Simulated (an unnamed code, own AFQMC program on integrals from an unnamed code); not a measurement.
# SiO (triplet): quantum Monte Carlo beside coupled cluster at distance Si1–O2 = 1.724 Å, 6-31G

Aim: compute SiO (triplet) with auxiliary-field quantum Monte Carlo on the same integrals as coupled cluster, and set the energies side by side.

The runs use the unnamed code, Gaussian basis, and an in-house AFQMC program on its integrals; all values are calculated; 6-31G, frozen cores.

To be run: Full CI; PBE (unrestricted); r2SCAN (unrestricted); PBE0 (unrestricted); B3LYP (unrestricted); wB97M-V (unrestricted); B2PLYP (unrestricted); CCSD(T) on UHF; Full CI; Full CI (quintet); CCSDT(Q) on UHF; CCSDTQ on UHF; Phaseless AFQMC, CISD trial on UHF; Phaseless AFQMC, single-determinant trial on UHF; Free-projection AFQMC, CID trial on UHF; Phaseless AFQMC, CID trial on UHF.

9 further runs of the same task are left out: 1 for a known fault of the program, 8 that didn't finish. Runs told in other sessions of the task aren't counted.

**1. The geometry**

The geometry derives from a PBE0/def2-TZVP stationary point (not a proven minimum). One bond is set to the value named and the two fragments are kept rigid.

2 atoms, charge 0, spin multiplicity 3.

Atoms are counted from 1 here; the program's logs count them from 0.

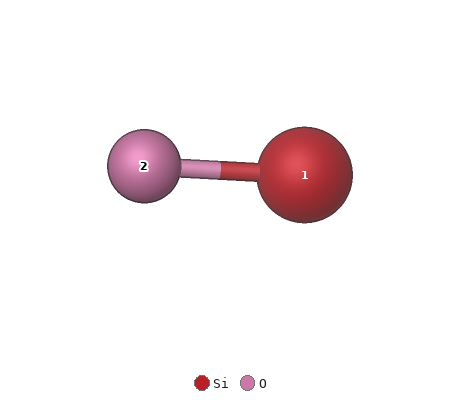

The structure; silicon red, oxygen pink; atoms are numbered from 1 in the order of the file.

Geometry (Å):

```xyz
2

Si    0.0000    0.0000    0.0000
O     0.0000    0.0000    1.7235
```

**2. Full CI**

Contents of in.yaml:

```yaml
crystal:
  periodic: [false, false, false]
  atoms:
    - {symbol: Si, position_ang: [0.000000, 0.000000, 0.000000]}
    - {symbol: O, position_ang: [0.000000, 0.000000, 1.723500]}
basis:
  gaussian: {orbitals: 6-31G}
magnetization: {spin_polarized: false, initial_magnetization: 2}
correlation: {method: fci, electrons: outside_noble_gas}
```

Run with:

```bash
$ dft run in.yaml --threads 1 --pin off --events-out ev --progress --plain --max-ram 24576MiB --backend cuda --devices 0, --max-vram 18GiB
```

Log, cut to the lines that bear on the results:

```text
Functional definition: HF
  name "HF"
  cite "Fock, Z. Phys. 61, 126 (1930) doi:10.1007/BF01340294"
  parent pbe
[...]
393 factors; integrals over basis functions are off by at most 3.5e-8 eV
[...]
mean field -9895.21880810 eV, -363.6425839776 hartree, gradient 6.1e-6 eV, S^2 2.000000; 17 other end points of the search recorded, 0 dependent functions left out
[...]
determinant -9895.21880810 eV, -363.6425839776 hartree, with singles and doubles -9898.83506361 eV, -363.7754789163 hartree
determinant -9894.90491872 eV, -363.6310487554 hartree, with singles and doubles -9898.49289510 eV, -363.7629044555 hartree
determinant -9894.06081951 eV, -363.6000286818 hartree, with singles and doubles -9898.49390698 eV, -363.7629416412 hartree
determinant -9895.21880810 eV, -363.6425839776 hartree, with singles and doubles -9898.85583119 eV, -363.7762421107 hartree
determinant -9894.90491872 eV, -363.6310487554 hartree, with singles and doubles -9898.49662202 eV, -363.7630414171 hartree
determinant -9894.06081951 eV, -363.6000286818 hartree, with singles and doubles -9898.52294607 eV, -363.7640088084 hartree
6 core orbitals not correlated: weight in the atoms' cores, before any rotation towards them, 1.000 or more for the frozen orbitals, at most 0.000 for the correlated occupied ones
reference -9895.21880810 eV, -363.6425839776 hartree; 6, 4 occupied and 10, 12 virtual orbitals, 393 factors
state -9899.17332851 eV, -363.7879099221 hartree
Total energy: -9899.17332851 eV, -363.7879099221 hartree
```

It took 34 s on 1 × NVIDIA H100 80GB HBM3 with 1 thread of AMD EPYC 7R13 (Zen 3), shared host; peak host memory 1.5 GiB.

From the report: 4,777,056 determinants, symmetry A1.

**3. PBE (unrestricted)**

Contents of in.yaml:

```yaml
crystal:
  periodic: [false, false, false]
  atoms:
    - {symbol: Si, position_ang: [0.000000, 0.000000, 0.000000]}
    - {symbol: O, position_ang: [0.000000, 0.000000, 1.723500]}
basis:
  gaussian: {orbitals: 6-31G}
magnetization: {spin_polarized: true, initial_magnetization: 2}
hamiltonian: {xc: {name: PBE}}
output: {orbitals: {seedname: orbitals}}
```

Run with:

```bash
$ dft run in.yaml --threads 1 --pin off --events-out ev --progress --plain --max-ram 8192MiB --backend cpu
```

Log, cut to the lines that bear on the results:

```text
Functional definition: PBE
  name "PBE"
  cite "Perdew, Burke & Ernzerhof, Phys. Rev. Lett. 77, 3865 (1996) doi:10.1103/PhysRevLett.77.3865"
  parent pbe
[...]
215 factors; integrals over basis functions are off by at most 1.4e-4 eV
[...]
mean field -9912.97140374 eV, -364.2949798342 hartree, gradient 1.3e-6 eV, S^2 2.000823; 15 other end points of the search recorded, 0 dependent functions left out
reference -9912.97142958 eV, -364.2949807835 hartree; 12, 10 occupied and 10, 12 virtual orbitals, 215 factors
Total energy: -9912.97142958 eV, -364.2949807835 hartree
```

Wall time 2.6 s (1 thread of AMD EPYC 7R13 (Zen 3), shared host); peak memory 1.5 GiB.

From the report: ⟨S²⟩ of the determinant 2.001 (pure triplet: 2.00).

**4. r2SCAN (unrestricted)**

in.yaml, as its differences from that of step 3:

```diff
@@ -8,3 +8,2 @@
 magnetization: {spin_polarized: true, initial_magnetization: 2}
-hamiltonian: {xc: {name: PBE}}
-output: {orbitals: {seedname: orbitals}}
+hamiltonian: {xc: {name: r2SCAN}}
```

Launched as before.

Log, cut to the lines that bear on the results:

```text
Functional definition: r2SCAN
  name "r2SCAN"
  cite "Furness, Kaplan, Ning, Perdew & Sun, J. Phys. Chem. Lett. 11, 8208 (2020) doi:10.1021/acs.jpclett.0c02405"
  cite "Furness, Kaplan, Ning, Perdew & Sun, J. Phys. Chem. Lett. 11, 9248 (2020) doi:10.1021/acs.jpclett.0c03077"
  parent r2scan
[...]
215 factors; integrals over basis functions are off by at most 1.4e-4 eV
[...]
mean field -9917.29758334 eV, -364.4539640022 hartree, gradient 2.2e-7 eV, S^2 2.006059; 11 other end points of the search recorded, 0 dependent functions left out
reference -9917.29759234 eV, -364.4539643329 hartree; 12, 10 occupied and 10, 12 virtual orbitals, 215 factors
Total energy: -9917.29759234 eV, -364.4539643329 hartree
```

Run time: 4.1 s. Hardware: 1 thread of AMD EPYC 7R13 (Zen 3), shared host; peak memory 1.5 GiB.

From the report: ⟨S²⟩ of the determinant 2.006 (pure triplet: 2.00).

**5. PBE0 (unrestricted)**

in.yaml, as its differences from that of step 4:

```diff
@@ -8,2 +8,3 @@
 magnetization: {spin_polarized: true, initial_magnetization: 2}
-hamiltonian: {xc: {name: r2SCAN}}
+hamiltonian: {xc: {name: PBE0}}
+output: {orbitals: {seedname: orbitals}}
```

Same command.

Log, cut to the lines that bear on the results:

```text
Functional definition: PBE0
  name "PBE0"
  cite "Adamo & Barone, J. Chem. Phys. 110, 6158 (1999) doi:10.1063/1.478522"
  cite "Perdew, Burke & Ernzerhof, Phys. Rev. Lett. 77, 3865 (1996) doi:10.1103/PhysRevLett.77.3865"
  parent pbe
[...]
215 factors; integrals over basis functions are off by at most 1.4e-4 eV
[...]
mean field -9913.59024412 eV, -364.3177217985 hartree, gradient 2.0e-6 eV, S^2 2.004033; 4 other end points of the search recorded, 0 dependent functions left out
reference -9913.59026351 eV, -364.3177225112 hartree; 12, 10 occupied and 10, 12 virtual orbitals, 215 factors
Total energy: -9913.59026351 eV, -364.3177225112 hartree
```

Run time: 1.4 s. Hardware: 1 thread of AMD EPYC 7R13 (Zen 3), shared host; peak memory 1.5 GiB.

From the report: ⟨S²⟩ of the determinant 2.004 (pure triplet: 2.00).

**6. B3LYP (unrestricted)**

in.yaml, as its differences from that of step 5:

```diff
@@ -8,3 +8,2 @@
 magnetization: {spin_polarized: true, initial_magnetization: 2}
-hamiltonian: {xc: {name: PBE0}}
-output: {orbitals: {seedname: orbitals}}
+hamiltonian: {xc: {name: B3LYP}}
```

The command is unchanged.

Log, cut to the lines that bear on the results:

```text
Functional definition: B3LYP
  name "B3LYP"
  cite "Stephens, Devlin, Chabalowski & Frisch, J. Phys. Chem. 98, 11623 (1994) doi:10.1021/j100096a001"
  cite "Becke, Phys. Rev. A 38, 3098 (1988) doi:10.1103/PhysRevA.38.3098"
  cite "Lee, Yang & Parr, Phys. Rev. B 37, 785 (1988) doi:10.1103/PhysRevB.37.785"
  cite "Vosko, Wilk & Nusair, Can. J. Phys. 58, 1200 (1980) doi:10.1139/p80-159"
[...]
215 factors; integrals over basis functions are off by at most 1.4e-4 eV
[...]
mean field -9919.62547365 eV, -364.5395123930 hartree, gradient 7.8e-6 eV, S^2 2.003971; 4 other end points of the search recorded, 0 dependent functions left out
reference -9919.62563647 eV, -364.5395183764 hartree; 12, 10 occupied and 10, 12 virtual orbitals, 215 factors
Total energy: -9919.62563647 eV, -364.5395183764 hartree
```

It took 1.3 s on 1 thread of AMD EPYC 7R13 (Zen 3), shared host; peak memory 1.5 GiB.

From the report: ⟨S²⟩ of the determinant 2.004 (pure triplet: 2.00).

**7. wB97M-V (unrestricted)**

in.yaml, as its differences from that of step 6:

```diff
@@ -8,2 +8,3 @@
 magnetization: {spin_polarized: true, initial_magnetization: 2}
-hamiltonian: {xc: {name: B3LYP}}
+hamiltonian: {xc: {name: wB97M-V}}
+output: {orbitals: {seedname: orbitals}}
```

Launched as before.

Log, cut to the lines that bear on the results:

```text
Functional definition: wB97M-V
  name "wB97M-V"
  cite "Mardirossian & Head-Gordon, J. Chem. Phys. 144, 214110 (2016) doi:10.1063/1.4952647"
  cite "Becke, J. Chem. Phys. 107, 8554 (1997) doi:10.1063/1.475007"
  cite "Vydrov & Van Voorhis, J. Chem. Phys. 133, 244103 (2010) doi:10.1063/1.3521275"
  # Of w^i u^j: cxij and so on, Table III.
[...]
  gx(w, u) = 1 - cx + cx01*u + cx10*w
  gss(w, u) = css00 + css04*u^4 + css10*w + css20*w^2 + css43*w^4*u^3
  gos(w, u) = cos00 + cos10*w + (cos20 + cos21*u)*w^2 + (cos60 + cos61*u)*w^6
[...]
      + integral(e_c_pw_mod_opposite_spin*gos(b97_w_opposite, b97_u_opposite)) + vv10(b, c)
215 factors; integrals over basis functions are off by at most 1.4e-4 eV
103 factors; integrals over basis functions are off by at most 3.1e-6 eV
[...]
mean field -9918.09230195 eV, -364.4831693722 hartree, gradient 5.3e-6 eV, S^2 2.003147; 4 other end points of the search recorded, 0 dependent functions left out
reference -9918.09232890 eV, -364.4831703626 hartree; 12, 10 occupied and 10, 12 virtual orbitals, 215 factors
Total energy: -9918.09232890 eV, -364.4831703626 hartree
```

Wall time 5.5 s (1 thread of AMD EPYC 7R13 (Zen 3), shared host); peak memory 1.5 GiB.

From the report: ⟨S²⟩ of the determinant 2.003 (pure triplet: 2.00).

**8. B2PLYP (unrestricted)**

in.yaml, as its differences from that of step 7:

```diff
@@ -8,3 +8,3 @@
 magnetization: {spin_polarized: true, initial_magnetization: 2}
-hamiltonian: {xc: {name: wB97M-V}}
-output: {orbitals: {seedname: orbitals}}
+hamiltonian: {xc: {name: B2PLYP}}
+correlation: {electrons: outside_noble_gas}
```

The command is unchanged.

Log, cut to the lines that bear on the results:

```text
Functional definition: B2PLYP
  name "B2PLYP"
  cite "Grimme, J. Chem. Phys. 124, 034108 (2006) doi:10.1063/1.2148954"
  cite "Becke, Phys. Rev. A 38, 3098 (1988) doi:10.1103/PhysRevA.38.3098"
  cite "Lee, Yang & Parr, Phys. Rev. B 37, 785 (1988) doi:10.1103/PhysRevB.37.785"
[...]
215 factors; integrals over basis functions are off by at most 1.4e-4 eV
[...]
mean field -9912.20241839 eV, -364.2667201437 hartree, gradient 1.2e-6 eV, S^2 2.006483; 8 other end points of the search recorded, 0 dependent functions left out
6 core orbitals not correlated: weight in the atoms' cores, before any rotation towards them, 1.000 or more for the frozen orbitals, at most 0.000 for the correlated occupied ones
reference -9912.20252158 eV, -364.2667239360 hartree; 6, 4 occupied and 10, 12 virtual orbitals, 215 factors
second order -4.10890083 eV of doubles, -0.00000000 eV of singles
Total energy: -9913.31192481 eV, -364.3074937525 hartree
```

Wall time 2.2 s (1 thread of AMD EPYC 7R13 (Zen 3), shared host); peak memory 1.5 GiB.

From the report: ⟨S²⟩ of the determinant 2.006 (pure triplet: 2.00).

**9. CCSD(T) on UHF**

in.yaml, as its differences from that of step 8:

```diff
@@ -8,3 +8,2 @@
 magnetization: {spin_polarized: true, initial_magnetization: 2}
-hamiltonian: {xc: {name: B2PLYP}}
-correlation: {electrons: outside_noble_gas}
+correlation: {method: ccsd_t, electrons: outside_noble_gas, hamiltonian_folder: ham}
```

Run with:

```bash
$ dft run in.yaml --threads 1 --pin off --events-out ev --progress --plain --max-ram 24576MiB --backend cuda --devices 0, --max-vram 18GiB
```

Log, cut to the lines that bear on the results:

```text
Functional definition: HF
  name "HF"
  cite "Fock, Z. Phys. 61, 126 (1930) doi:10.1007/BF01340294"
  parent pbe
[...]
215 factors; integrals over basis functions are off by at most 1.4e-4 eV
[...]
mean field -9895.27335285 eV, -363.6445884602 hartree, gradient 2.4e-6 eV, S^2 2.012923; 17 other end points of the search recorded, 0 dependent functions left out
determinant -9895.27335285 eV, -363.6445884602 hartree, with singles and doubles -9898.83510686 eV, -363.7754805056 hartree
determinant -9894.97322211 eV, -363.6335588586 hartree, with singles and doubles -9898.49377839 eV, -363.7629369157 hartree
determinant -9894.19203237 eV, -363.6048506652 hartree, with singles and doubles -9898.50781138 eV, -363.7634526187 hartree
determinant -9893.72481452 eV, -363.5876807262 hartree, with singles and doubles -9898.28998046 eV, -363.7554474800 hartree
determinant -9895.27335285 eV, -363.6445884602 hartree, with singles and doubles -9898.85650944 eV, -363.7762670360 hartree
determinant -9894.97322211 eV, -363.6335588586 hartree, with singles and doubles -9898.49762999 eV, -363.7630784594 hartree
determinant -9894.19203237 eV, -363.6048506652 hartree, with singles and doubles -9898.52760182 eV, -363.7641799040 hartree
determinant -9893.72481452 eV, -363.5876807262 hartree, with singles and doubles -9898.47070594 eV, -363.7620890189 hartree
6 core orbitals not correlated: weight in the atoms' cores, before any rotation towards them, 1.000 or more for the frozen orbitals, at most 0.000 for the correlated occupied ones
reference -9895.27335285 eV, -363.6445884602 hartree; 6, 4 occupied and 10, 12 virtual orbitals, 215 factors
second order -3.13531324 eV of doubles, -0.00000000 eV of singles
cycle   1  -3.58315416 eV  change    2.4e-6 eV  update   4.7e-6
perturbative correction -0.10522253 eV, -0.0038668565 hartree
Total energy: -9898.96172954 eV, -363.7801338035 hartree
```

It took 20 s on 1 × NVIDIA H100 80GB HBM3 with 1 thread of AMD EPYC 7R13 (Zen 3), shared host; peak host memory 1.5 GiB.

From the report: ⟨S²⟩ of the determinant 2.013 (pure triplet: 2.00); correlation -3.6884 eV; T1 0.023; largest double amplitude 0.12.

This run also writes the integrals to the folder ham.

**10. Full CI**

Contents of in.yaml:

```yaml
hamiltonian:
  integrals:
    folder: ../ham
correlation: {method: fci}
```

The command is unchanged.

Log:

```text
Functional definition: HF
  name "HF"
  cite "Fock, Z. Phys. 61, 126 (1930) doi:10.1007/BF01340294"
  parent pbe
  exchange = exact_x
  correlation = 0
reference -9895.27335285 eV, -363.6445884602 hartree; 6, 4 occupied and 10, 12 virtual orbitals, 215 factors
state -9899.17333479 eV, -363.7879101527 hartree
Total energy: -9899.17333479 eV, -363.7879101527 hartree
```

It took 19 s on 1 × NVIDIA H100 80GB HBM3 with 1 thread of AMD EPYC 7R13 (Zen 3), shared host; peak host memory 1.5 GiB.

From the report: 3,644,832 determinants.

**11. Full CI (quintet)**

Contents of in.yaml:

```yaml
crystal:
  periodic: [false, false, false]
  atoms:
    - {symbol: Si, position_ang: [0.000000, 0.000000, 0.000000]}
    - {symbol: O, position_ang: [0.000000, 0.000000, 1.723500]}
basis:
  gaussian: {orbitals: 6-31G}
magnetization: {spin_polarized: false, initial_magnetization: 4}
correlation: {method: fci, electrons: outside_noble_gas}
```

Launched as before.

Log, cut to the lines that bear on the results:

```text
Functional definition: HF
  name "HF"
  cite "Fock, Z. Phys. 61, 126 (1930) doi:10.1007/BF01340294"
  parent pbe
[...]
393 factors; integrals over basis functions are off by at most 3.5e-8 eV
[...]
mean field -9892.93342425 eV, -363.5585976702 hartree, gradient 2.9e-6 eV, S^2 6.000000; 9 other end points of the search recorded, 0 dependent functions left out
[...]
determinant -9892.93342425 eV, -363.5585976702 hartree, with singles and doubles -9896.02945169 eV, -363.6723745799 hartree
determinant -9891.37420895 eV, -363.5012975645 hartree, with singles and doubles -9893.74915755 eV, -363.5885753160 hartree
6 core orbitals not correlated: weight in the atoms' cores, before any rotation towards them, 1.000 or more for the frozen orbitals, at most 0.000 for the correlated occupied ones
reference -9892.93342425 eV, -363.5585976702 hartree; 7, 3 occupied and 9, 13 virtual orbitals, 393 factors
state -9896.09443256 eV, -363.6747625830 hartree
Total energy: -9896.09443256 eV, -363.6747625830 hartree
```

Wall time 13 s (1 × NVIDIA H100 80GB HBM3 with 1 thread of AMD EPYC 7R13 (Zen 3), shared host); peak host memory 1.5 GiB.

From the report: 1,601,600 determinants, symmetry B1.

**12. CCSDT(Q) on UHF**

Contents of in.yaml:

```yaml
crystal:
  periodic: [false, false, false]
  atoms:
    - {symbol: Si, position_ang: [0.000000, 0.000000, 0.000000]}
    - {symbol: O, position_ang: [0.000000, 0.000000, 1.723500]}
basis:
  gaussian: {orbitals: 6-31G}
magnetization: {spin_polarized: true, initial_magnetization: 2}
correlation: {method: ccsdt_q, electrons: outside_noble_gas}
```

Same command.

Log, cut to the lines that bear on the results:

```text
Functional definition: HF
  name "HF"
  cite "Fock, Z. Phys. 61, 126 (1930) doi:10.1007/BF01340294"
  parent pbe
[...]
393 factors; integrals over basis functions are off by at most 3.5e-8 eV
[...]
mean field -9895.27347967 eV, -363.6445931205 hartree, gradient 2.7e-6 eV, S^2 2.012923; 17 other end points of the search recorded, 0 dependent functions left out
determinant -9895.27347967 eV, -363.6445931205 hartree, with singles and doubles -9898.83527203 eV, -363.7754865757 hartree
determinant -9894.97336098 eV, -363.6335639620 hartree, with singles and doubles -9898.49395589 eV, -363.7629434387 hartree
determinant -9894.19217462 eV, -363.6048558930 hartree, with singles and doubles -9898.50799145 eV, -363.7634592363 hartree
determinant -9893.72495219 eV, -363.5876857854 hartree, with singles and doubles -9898.29015218 eV, -363.7554537905 hartree
determinant -9895.27347967 eV, -363.6445931205 hartree, with singles and doubles -9898.85667345 eV, -363.7762730631 hartree
determinant -9894.97336098 eV, -363.6335639620 hartree, with singles and doubles -9898.49780688 eV, -363.7630849601 hartree
determinant -9894.19217462 eV, -363.6048558930 hartree, with singles and doubles -9898.52778336 eV, -363.7641865753 hartree
determinant -9893.72495219 eV, -363.5876857854 hartree, with singles and doubles -9898.47088518 eV, -363.7620956059 hartree
6 core orbitals not correlated: weight in the atoms' cores, before any rotation towards them, 1.000 or more for the frozen orbitals, at most 0.000 for the correlated occupied ones
reference -9895.27347967 eV, -363.6445931205 hartree; 6, 4 occupied and 10, 12 virtual orbitals, 393 factors
second order -3.13537541 eV of doubles, -0.00000000 eV of singles
cycle   1  -3.31073969 eV  change   -1.8e-1 eV  update   8.3e-2
[...]
cycle  32  -3.86444720 eV  change    1.9e-7 eV  update   1.6e-7
perturbative correction -0.04476375 eV, -0.0016450373 hartree
WARN: these amplitudes may be one of several solutions (largest doubles amplitude 0.69, level shift 0.00 eV)
Total energy: -9899.18269061 eV, -363.7882539730 hartree
```

It took 13 s on 1 × NVIDIA H100 80GB HBM3 with 1 thread of AMD EPYC 7R13 (Zen 3), shared host; peak host memory 1.5 GiB.

From the report: ⟨S²⟩ of the determinant 2.013 (pure triplet: 2.00); correlation -3.9092 eV; T1 0.030; largest double amplitude 0.69. The report flags that the cluster equations may have other roots.

**13. CCSDTQ on UHF**

in.yaml, as its differences from that of step 12:

```diff
@@ -8,2 +8,2 @@
 magnetization: {spin_polarized: true, initial_magnetization: 2}
-correlation: {method: ccsdt_q, electrons: outside_noble_gas}
+correlation: {method: ccsdtq, electrons: outside_noble_gas}
```

The command is unchanged.

Log, cut to the lines that bear on the results:

```text
Functional definition: HF
  name "HF"
  cite "Fock, Z. Phys. 61, 126 (1930) doi:10.1007/BF01340294"
  parent pbe
[...]
393 factors; integrals over basis functions are off by at most 3.5e-8 eV
[...]
mean field -9895.27347967 eV, -363.6445931205 hartree, gradient 2.7e-6 eV, S^2 2.012923; 17 other end points of the search recorded, 0 dependent functions left out
determinant -9895.27347967 eV, -363.6445931205 hartree, with singles and doubles -9898.83527203 eV, -363.7754865757 hartree
determinant -9894.97336098 eV, -363.6335639620 hartree, with singles and doubles -9898.49395589 eV, -363.7629434387 hartree
determinant -9894.19217462 eV, -363.6048558930 hartree, with singles and doubles -9898.50799145 eV, -363.7634592363 hartree
determinant -9893.72495219 eV, -363.5876857854 hartree, with singles and doubles -9898.29015218 eV, -363.7554537905 hartree
determinant -9895.27347967 eV, -363.6445931205 hartree, with singles and doubles -9898.85667345 eV, -363.7762730631 hartree
determinant -9894.97336098 eV, -363.6335639620 hartree, with singles and doubles -9898.49780688 eV, -363.7630849601 hartree
determinant -9894.19217462 eV, -363.6048558930 hartree, with singles and doubles -9898.52778336 eV, -363.7641865753 hartree
determinant -9893.72495219 eV, -363.5876857854 hartree, with singles and doubles -9898.47088518 eV, -363.7620956059 hartree
6 core orbitals not correlated: weight in the atoms' cores, before any rotation towards them, 1.000 or more for the frozen orbitals, at most 0.000 for the correlated occupied ones
reference -9895.27347967 eV, -363.6445931205 hartree; 6, 4 occupied and 10, 12 virtual orbitals, 393 factors
second order -3.13537541 eV of doubles, -0.00000000 eV of singles
cycle   1  -3.31073969 eV  change   -1.8e-1 eV  update   8.3e-2
[...]
cycle  37  -3.89678264 eV  change    2.6e-8 eV  update   2.0e-7
WARN: these amplitudes may be one of several solutions (largest doubles amplitude 0.75, level shift 0.00 eV)
Total energy: -9899.17026231 eV, -363.7877972412 hartree
```

Wall time 36 s (1 × NVIDIA H100 80GB HBM3 with 1 thread of AMD EPYC 7R13 (Zen 3), shared host); peak host memory 1.5 GiB.

From the report: ⟨S²⟩ of the determinant 2.013 (pure triplet: 2.00); correlation -3.8968 eV; T1 0.030; largest double amplitude 0.75. The report flags that the cluster equations may have other roots.

[end of part 1 of 2]
